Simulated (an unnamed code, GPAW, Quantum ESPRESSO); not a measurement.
# Angle-resolved view of monolayer VO2F, part 5 of 9

Aim: the bands that angle-resolved photoemission would see on monolayer VO2F, and the vacuum level.

unnamed code, Quantum ESPRESSO 7.5 and GPAW 26.7.0; DFT, PBEsol+U, plane-wave PAW, default files, scalar-relativistic (the session's first sound run).

So far, gap on the k-mesh (eV): step 3 (relaxing the atoms, PBEsol+U) 2.64; step 4 (layer-resolved bands, DOS and potential, PBEsol+U) 2.64; step 5 (with LDA, LDA+U) 2.58.

### 6. The same cell in Quantum ESPRESSO

This step: DFT, PBEsol+U, plane waves, ultrasoft GBRV pseudopotentials, scalar-relativistic (Quantum ESPRESSO 7.5).

The main run's cell is run in Quantum ESPRESSO, with other potentials, to see which digits hang on the program.

Contents of scf.in:

```
&control
  calculation = 'scf'
  prefix = 'pes'
  outdir = './tmp'
  pseudo_dir = './pp'
  tprnfor = .true.
  tefield = .true.
  dipfield = .true.
/
&system
  ibrav = 0
  nat = 4
  ntyp = 3
  ecutwfc = 40.0
  ecutrho = 200.0
  occupations = 'smearing'
  nbnd = 25
  smearing = 'fd'
  degauss = 0.00147
  nspin = 2
  starting_magnetization(3) = 0.154
  edir = 3
  emaxpos = 0.98
  eopreg = 0.04
  eamp = 0.0
/
&electrons
  conv_thr = 4e-09
  mixing_beta = 0.3
  electron_maxstep = 120
  mixing_mode = 'local-TF'
/
ATOMIC_SPECIES
F 18.9984 f_pbesol_v1.4.uspp.F.UPF
O 15.9990 o_pbesol_v1.2.uspp.F.UPF
V 50.9415 v_pbesol_v1.4.uspp.F.UPF
CELL_PARAMETERS angstrom
 3.128476171 -0.000000000 -0.000000000
 -0.000000000 4.131999526 0.000000000
 -0.000000000 0.000000000 17.453189806
ATOMIC_POSITIONS crystal
F 0.500000000 0.634205372 0.568841689
O 0.500000000 0.155785022 0.472569187
V 0.500000000 0.540686282 0.472814769
O -0.000000000 0.642542781 0.429965237
K_POINTS automatic
8 6 1 0 0 0
HUBBARD (ortho-atomic)
U V-3d 3.25
```

On the command line:

```bash
> OMP_NUM_THREADS=1 mpirun -n 4 pw.x -nk 4 -in scf.in > scf.out
```

What it wrote:

```text
Program PWSCF v.7.5 starts

     This program is part of the open-source Quantum ESPRESSO suite
     for quantum simulation of materials; please cite
         "P. Giannozzi et al., J. Phys.:Condens. Matter 21 395502 (2009);
         "P. Giannozzi et al., J. Phys.:Condens. Matter 29 465901 (2017);
         "P. Giannozzi et al., J. Chem. Phys. 152 154105 (2020);
          URL
     in publications or presentations arising from this work. More details at

     Parallel version (MPI & OpenMP), running on       4 processor cores
     Number of MPI processes:                 4
     Threads/MPI process:                     1

     MPI processes distributed on     1 nodes
     136752 MiB available memory on the printing compute node when the environment starts

     Current dimensions of program PWSCF are:
     Max number of different atomic species (ntypx) = 10
     Max number of k-points (npk) =  40000
     Max angular momentum in pseudopotentials (lmaxx) =  4
     Presently no symmetry can be used with electric field

     K-points division:     npool     =       4
     Subspace diagonalization in iterative solution of the eigenvalue problem:
     a serial algorithm will be used

     G-vector sticks info
     --------------------
     sticks:   dense  smooth     PW     G-vecs:    dense   smooth      PW
     Sum         733     585    177                72677    52017    8805

     Using Slab Decomposition

     bravais-lattice index     =            0
     lattice parameter (alat)  =       5.9120  a.u.
     unit-cell volume          =    1522.5253 (a.u.)^3
     number of atoms/cell      =            4
     number of atomic types    =            3
     number of electrons       =        32.00
     number of Kohn-Sham states=           25
     kinetic-energy cutoff     =      40.0000  Ry
     charge density cutoff     =     200.0000  Ry
     scf convergence threshold =      4.0E-09
     mixing beta               =       0.3000
     number of iterations used =            8  local-TF  mixing
     Exchange-correlation= SLA  PW   PSX  PSC
                           (   1   4  10   8   0   0   0)
     Hubbard projectors: ortho-atomic
     Hubbard parameters of DFT+U (Dudarev formulation) in eV:
     U(V-3d) =  3.2500

     Internal variables: lda_plus_u =T, lda_plus_u_kind = 0

     Internal variables: orbital_resolved =F, hub_pot_fix =F, apply_U = F

     celldm(1)=   5.911963  celldm(2)=   0.000000  celldm(3)=   0.000000
     celldm(4)=   0.000000  celldm(5)=   0.000000  celldm(6)=   0.000000

     crystal axes: (cart. coord. in units of alat)
               a(1) = (   1.000000  -0.000000  -0.000000 )
               a(2) = (  -0.000000   1.320771   0.000000 )
               a(3) = (  -0.000000   0.000000   5.578815 )

     reciprocal axes: (cart. coord. in units 2 pi/alat)
               b(1) = (  1.000000  0.000000  0.000000 )
               b(2) = (  0.000000  0.757134  0.000000 )
               b(3) = (  0.000000  0.000000  0.179250 )

     PseudoPot. # 1 for F  read from file:
     ./pp/f_pbesol_v1.4.uspp.F.UPF
     Pseudo is Ultrasoft, Zval =  7.0
     Generated by new atomic code, or converted to UPF format
     Using radial grid of  799 points,  4 beta functions with:
                l(1) =   0
                l(2) =   0
                l(3) =   1
                l(4) =   1
     Q(r) pseudized with  8 coefficients,  rinner =    0.950   0.950   0.950

     PseudoPot. # 2 for O  read from file:
     ./pp/o_pbesol_v1.2.uspp.F.UPF
     Pseudo is Ultrasoft + core correction, Zval =  6.0
     Generated by new atomic code, or converted to UPF format
     Using radial grid of  737 points,  5 beta functions with:
                l(1) =   0
                l(2) =   0
                l(3) =   1
                l(4) =   1
                l(5) =   2
     Q(r) pseudized with  8 coefficients,  rinner =    0.900   0.900   0.900
                                                       0.900   0.900

     PseudoPot. # 3 for V  read from file:
     ./pp/v_pbesol_v1.4.uspp.F.UPF
     Pseudo is Ultrasoft + core correction, Zval = 13.0
     Generated by new atomic code, or converted to UPF format
     Using radial grid of  853 points,  6 beta functions with:
                l(1) =   0
                l(2) =   0
                l(3) =   1
                l(4) =   1
                l(5) =   2
                l(6) =   2
     Q(r) pseudized with  8 coefficients,  rinner =    1.100   1.100   1.100
                                                       1.100   1.100

     atomic species   valence    mass     pseudopotential
     F                 7.00    18.99840     F ( 1.00)
     O                 6.00    15.99900     O ( 1.00)
     V                13.00    50.94150     V ( 1.00)

     Starting magnetic structure
     atomic species   magnetization
     F               0.000
     O               0.000
     V               0.154

     No symmetry found

   Cartesian axes

     site n.     atom                  positions (alat units)
         1        F      tau(   1) = (   0.5000000   0.8376398   3.1734626  )
         2        O      tau(   2) = (   0.5000000   0.2057563   2.6363761  )
         3        V      tau(   3) = (   0.5000000   0.7141226   2.6377461  )
         4        O      tau(   4) = (  -0.0000000   0.8486517   2.3986965  )

     number of k points=    26  Fermi-Dirac smearing, width (Ry)=  0.0015
                       cart. coord. in units 2pi/alat
        k(    1) = (   0.0000000   0.0000000   0.0000000), wk =   0.0208333
        k(    2) = (   0.0000000   0.1261890   0.0000000), wk =   0.0416667
        k(    3) = (   0.0000000   0.2523779   0.0000000), wk =   0.0416667
        k(    4) = (   0.0000000  -0.3785669   0.0000000), wk =   0.0208333
        k(    5) = (   0.1250000   0.0000000   0.0000000), wk =   0.0416667
        k(    6) = (   0.1250000   0.1261890   0.0000000), wk =   0.0416667
        k(    7) = (   0.1250000   0.2523779   0.0000000), wk =   0.0416667
        k(    8) = (   0.1250000  -0.3785669   0.0000000), wk =   0.0416667
        k(    9) = (   0.1250000  -0.2523779   0.0000000), wk =   0.0416667
        k(   10) = (   0.1250000  -0.1261890   0.0000000), wk =   0.0416667
        k(   11) = (   0.2500000   0.0000000   0.0000000), wk =   0.0416667
        k(   12) = (   0.2500000   0.1261890   0.0000000), wk =   0.0416667
        k(   13) = (   0.2500000   0.2523779   0.0000000), wk =   0.0416667
        k(   14) = (   0.2500000  -0.3785669   0.0000000), wk =   0.0416667
[...]
-2.4312  -1.9771  -0.3632   0.1266   0.2570   1.5407   2.3835   2.7814
     4.0245

          k = 0.0000 0.2524 0.0000 (  6492 PWs)   bands (ev):

   -69.8820 -44.0192 -43.9524 -43.7760 -26.9301 -22.2590 -21.2608  -9.6436
    -9.4986  -9.4583  -9.1586  -8.2967  -8.0056  -7.0212  -6.7693  -6.0469
    -2.2062  -1.8632  -0.3215   0.2157   0.6162   2.3770   3.2399   3.4788
     4.7059

          k = 0.0000-0.3786 0.0000 (  6472 PWs)   bands (ev):

   -69.8819 -44.0191 -43.9547 -43.7759 -26.9280 -22.2159 -21.2427  -9.8671
    -9.5268  -9.5145  -9.2781  -8.2965  -8.0305  -7.0194  -6.7670  -5.9349
    -2.0914  -1.8020  -0.3065   0.1922   0.8858   3.4212   3.6355   4.3544
     4.5909

          k = 0.1250 0.0000 0.0000 (  6454 PWs)   bands (ev):

   -69.8804 -44.0174 -43.9438 -43.8034 -26.9247 -22.2992 -21.2990  -9.5874
    -9.5325  -8.7033  -8.3752  -8.1653  -7.8524  -7.1844  -7.0173  -6.4778
    -2.4971  -2.0531  -0.4923  -0.2346  -0.0923   1.4584   2.3679   2.7839
     4.0445

          k = 0.1250 0.1262 0.0000 (  6480 PWs)   bands (ev):

   -69.8804 -44.0173 -43.9460 -43.8033 -26.9226 -22.2576 -21.2810  -9.6026
[...]
4.2754

          k = 0.1250 0.2524 0.0000 (  6498 PWs)   bands (ev):

[...]
4.9461

          k = 0.1250-0.3786 0.0000 (  6496 PWs)   bands (ev):

[...]
4.8085

          k = 0.1250-0.2524 0.0000 (  6498 PWs)   bands (ev):

[...]
4.9461

          k = 0.1250-0.1262 0.0000 (  6480 PWs)   bands (ev):

[...]
4.2754

          k = 0.2500 0.0000 0.0000 (  6506 PWs)   bands (ev):

[...]
4.7689

          k = 0.2500 0.1262 0.0000 (  6498 PWs)   bands (ev):

[...]
4.9891

          k = 0.2500 0.2524 0.0000 (  6519 PWs)   bands (ev):

[...]
5.6217

          k = 0.2500-0.3786 0.0000 (  6524 PWs)   bands (ev):

[...]
5.4535

          k = 0.2500-0.2524 0.0000 (  6519 PWs)   bands (ev):

[...]
5.6217

          k = 0.2500-0.1262 0.0000 (  6498 PWs)   bands (ev):

[...]
4.9891

          k = 0.3750 0.0000 0.0000 (  6534 PWs)   bands (ev):

[...]
k = 0.3750 0.1262 0.0000 (  6525 PWs)   bands (ev):

[...]
k = 0.3750 0.2524 0.0000 (  6523 PWs)   bands (ev):

[...]
k = 0.3750-0.3786 0.0000 (  6520 PWs)   bands (ev):

[...]
k = 0.3750-0.2524 0.0000 (  6523 PWs)   bands (ev):

[...]
k = 0.3750-0.1262 0.0000 (  6525 PWs)   bands (ev):

[...]
k =-0.5000 0.0000 0.0000 (  6504 PWs)   bands (ev):

[...]
k =-0.5000 0.1262 0.0000 (  6514 PWs)   bands (ev):

[...]
k =-0.5000 0.2524 0.0000 (  6516 PWs)   bands (ev):

[...]
k =-0.5000-0.3786 0.0000 (  6548 PWs)   bands (ev):

[...]
------ SPIN DOWN ----------

          k = 0.0000 0.0000 0.0000 (  6487 PWs)   bands (ev):

[...]
k = 0.0000 0.1262 0.0000 (  6452 PWs)   bands (ev):

[...]
k = 0.0000 0.2524 0.0000 (  6492 PWs)   bands (ev):

[...]
k = 0.0000-0.3786 0.0000 (  6472 PWs)   bands (ev):

[...]
k = 0.1250 0.0000 0.0000 (  6454 PWs)   bands (ev):

[...]
k = 0.1250 0.1262 0.0000 (  6480 PWs)   bands (ev):

[...]
k = 0.1250 0.2524 0.0000 (  6498 PWs)   bands (ev):

[...]
k = 0.1250-0.3786 0.0000 (  6496 PWs)   bands (ev):

[...]
k = 0.1250-0.2524 0.0000 (  6498 PWs)   bands (ev):

[...]
k = 0.1250-0.1262 0.0000 (  6480 PWs)   bands (ev):

[...]
k = 0.2500 0.0000 0.0000 (  6506 PWs)   bands (ev):

[...]
k = 0.2500 0.1262 0.0000 (  6498 PWs)   bands (ev):

[...]
k = 0.2500 0.2524 0.0000 (  6519 PWs)   bands (ev):

[...]
k = 0.2500-0.3786 0.0000 (  6524 PWs)   bands (ev):

[...]
k = 0.2500-0.2524 0.0000 (  6519 PWs)   bands (ev):

[...]
k = 0.2500-0.1262 0.0000 (  6498 PWs)   bands (ev):

[...]
k = 0.3750 0.0000 0.0000 (  6534 PWs)   bands (ev):

[...]
k = 0.3750 0.1262 0.0000 (  6525 PWs)   bands (ev):

[...]
k = 0.3750 0.2524 0.0000 (  6523 PWs)   bands (ev):

[...]
6.6260

          k = 0.3750-0.3786 0.0000 (  6520 PWs)   bands (ev):

[...]
6.5394

          k = 0.3750-0.2524 0.0000 (  6523 PWs)   bands (ev):

[...]
6.6260

          k = 0.3750-0.1262 0.0000 (  6525 PWs)   bands (ev):

[...]
6.0789

          k =-0.5000 0.0000 0.0000 (  6504 PWs)   bands (ev):

[...]
6.1442

          k =-0.5000 0.1262 0.0000 (  6514 PWs)   bands (ev):

[...]
-9.3146  -9.2761  -8.7353  -8.6217  -7.5106  -6.8711  -6.8514  -6.3715
    -2.8535  -2.6594  -1.3185  -1.1838  -0.3276   5.1311   5.4482   5.9081
     6.3754

          k =-0.5000 0.2524 0.0000 (  6516 PWs)   bands (ev):

   -69.8700 -44.0024 -43.9652 -43.9371 -26.8501 -21.6868 -21.1381  -9.5160
    -9.4894  -9.3539  -8.9893  -8.8947  -8.1302  -6.8199  -6.6515  -5.9029
    -2.7141  -2.6042  -1.4050  -1.1042   0.7253   5.7538   6.0894   6.1859
     7.0712

          k =-0.5000-0.3786 0.0000 (  6548 PWs)   bands (ev):

   -69.8700 -44.0023 -43.9650 -43.9392 -26.8485 -21.6840 -21.0725  -9.6299
    -9.4854  -9.3927  -9.2237  -8.9243  -8.3181  -6.8097  -6.5686  -5.6913
    -2.6505  -2.5682  -1.4510  -1.0785   1.2280   6.3540   6.6534   6.9220
     6.9316

     the Fermi energy is    -4.8153 ev

!    total energy              =    -257.94018276 Ry
     estimated scf accuracy    <          9.8E-10 Ry
     smearing contrib. (-TS)   =       0.00000000 Ry
     internal energy E=F+TS    =    -257.94018276 Ry

     The total energy is F=E-TS. E is the sum of the following terms:
     one-electron contribution =   -1189.14483265 Ry
     hartree contribution      =     595.45159554 Ry
     xc contribution           =     -42.69150102 Ry
     ewald contribution        =     378.18486910 Ry
     electric field correction =       0.00027048 Ry
     Hubbard energy            =       0.25941580 Ry

     total magnetization       =     0.00 Bohr mag/cell
     absolute magnetization    =     0.00 Bohr mag/cell

     convergence has been achieved in  23 iterations

     negative rho (up, down):  2.279E-04 2.279E-04

     Forces acting on atoms (cartesian axes, Ry/au):

     atom    1 type  1   force =     0.00000000    0.00069935    0.00311221
     atom    2 type  2   force =     0.00000000   -0.00910683   -0.00001988
     atom    3 type  3   force =    -0.00000000    0.00750046   -0.00141509
     atom    4 type  2   force =    -0.00000000    0.00090701   -0.00167725

     Total force =     0.012450     Total SCF correction =     0.000061

     XML data file, charge density, pseudopotentials, collected wavefunctions

     Called by init_run:

     Called by electrons:

     Called by c_bands:

     Called by *egterg:

     Called by h_psi:

     General routines

     Parallel routines

     Hubbard U routines

=------------------------------------------------------------------------------=
   JOB DONE.
=------------------------------------------------------------------------------=
[key lines of the parts left out:]
Dipole field         -0.0015 Ry au,
```

This step gave:

```
free energy       : -3509.4550 eV
Fermi energy      : -4.815 eV
gap on the k-mesh : 2.634 eV
```

### 7. Quantum ESPRESSO: planar potential

pp.x writes the bare plus Hartree potential and average.x takes its planar mean, whose flat part in the vacuum is the vacuum level.

Contents of pp.in:

```
&inputpp
  prefix = 'pes'
  outdir = './tmp'
  filplot = 'v.dat'
  plot_num = 11
/
```

Contents of average.in:

```
1
v.dat
1.0
400
3
3.779
```

On the command line:

```bash
> OMP_NUM_THREADS=1 pp.x -in pp.in > pp.out
> OMP_NUM_THREADS=1 average.x < average.in > average.out
```

What it wrote:

```text
[banner, memory and clock lines left out]
Program POST-PROC v.7.5 starts

          URL

     ./tmp/pes.save/

     IMPORTANT: XC functional enforced from input :
     Exchange-correlation= PBESOL
                           (   1   4  10   8   0   0   0)
     Any further DFT definition will be discarded
     Please, verify this is what you really want

     G-vector sticks info

     Check: negative core charge=   -0.000001

     negative rho (up, down):  2.279E-04 2.279E-04

     Adding external electric field

     Computed dipole along edir(3) :
        Dipole               -0.1810 Ry au,         -0.4601 Debye
        Dipole field         -0.0015 Ry au,

        Potential amp.        0.0946 Ry
        Total length         31.6625 bohr

     Adding external electric field

     Computed dipole along edir(3) :
        Dipole               -0.1810 Ry au,         -0.4601 Debye
        Dipole field         -0.0015 Ry au,

        Potential amp.        0.0946 Ry
        Total length         31.6625 bohr

     Calling punch_plot, plot_num =  11

     Adding external electric field

     Computed dipole along edir(3) :
        Dipole               -0.1810 Ry au,         -0.4601 Debye
        Dipole field         -0.0015 Ry au,

        Potential amp.        0.0946 Ry
        Total length         31.6625 bohr

     Writing data to file  v.dat
     Message from routine chdens:
     namelist plot not found or invalid, exiting
```

This step gave:

| Item | Value |
| --- | --- |
| ionisation potential, upper face | 8.889 eV |
| upper vacuum level less the lowest empty level (Kohn–Sham affinity) | 6.256 eV |
| ionisation potential, lower face | 7.549 eV |

From the valence-band maximum. Planar mean, electrostatic potential against z:

```csv
z (Å),"planar mean, electrostatic potential (eV)"
0,8.22
1,7.55
2,7.55
3,7.55
4,7.55
5,7.55
6,7.47
7,4.47
8,-10.8
9,1.93
10,2.48
11,8.74
12,8.89
13,8.89
14,8.89
15,8.89
16,8.89
17,8.89
```

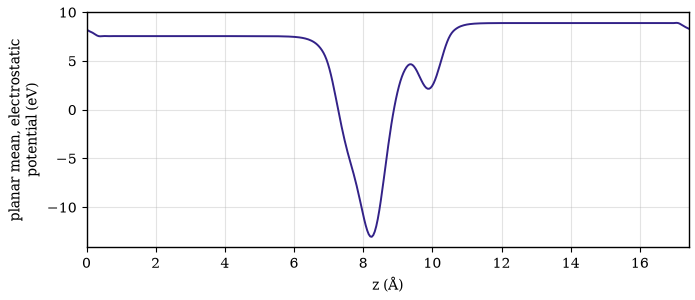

Planar mean, electrostatic potential against z.

[end of part 5 of 9]

[Logs are printed without paths, hosts, clocks, repeated set-up lines and the standing remarks that a program may print on its own settings, such as how far it seeks lower states.]

[Hosts, paths, dates, database ids (printed as entryN), source tags and the programs' standing remarks are cut or masked in the printed files.]

[Maps of the electrostatic potential energy from the unnamed code leave out the sawtooth potential of an applied field or a dipole correction, so their vacuum need not be flat; work functions include it.]
